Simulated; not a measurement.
# MoSe₂ and MoTe₂ side by side

MoSe₂ and MoTe₂ in one structure type (P6₃/mmc), both from an LDA calculation by the program. They differ in one element alone, Se and Te, which stand in one column of the periodic table. Each panel has its zero at its own valence-band top.

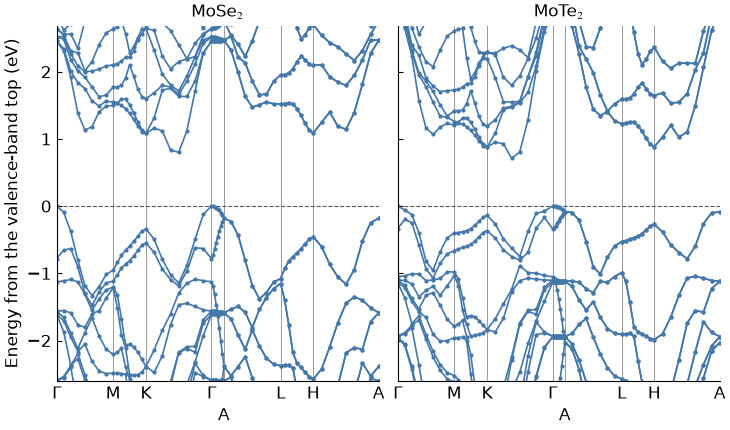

```
compound  a (Å)  gap on the path (eV)      kind  valence top                               conduction bottom
   MoSe₂   3.29                  0.80  indirect            Γ  between K and Γ (about 50 % of the way from K)
   MoTe₂   3.52                  0.71  indirect            Γ  between K and Γ (about 38 % of the way from K)
```

From MoSe₂ to MoTe₂ the gap falls, from 0.80 to 0.71 eV. Both gaps are indirect on this path. Spin–orbit coupling is left out, which matters most for the heaviest of them.

Measured cost of the runs behind these results (LDA, 6 atoms, k-mesh 9×9×2, cutoff 420 eV), all on 4 threads of Arm Neoverse V2, shared host:

| run | formula | dense mesh | wall time |
| --- | --- | --- | --- |
| SCF | MoSe2 | – | 2.2 s |
| SCF, dense-mesh levels and bands, from a saved state | MoSe2 | 18×18×4 | 9.4 s |
| relaxation of atoms | Te2Mo | – | 12 s |
| SCF, dense-mesh levels and bands, from a saved state | Te2Mo | 18×18×4 | 14 s |
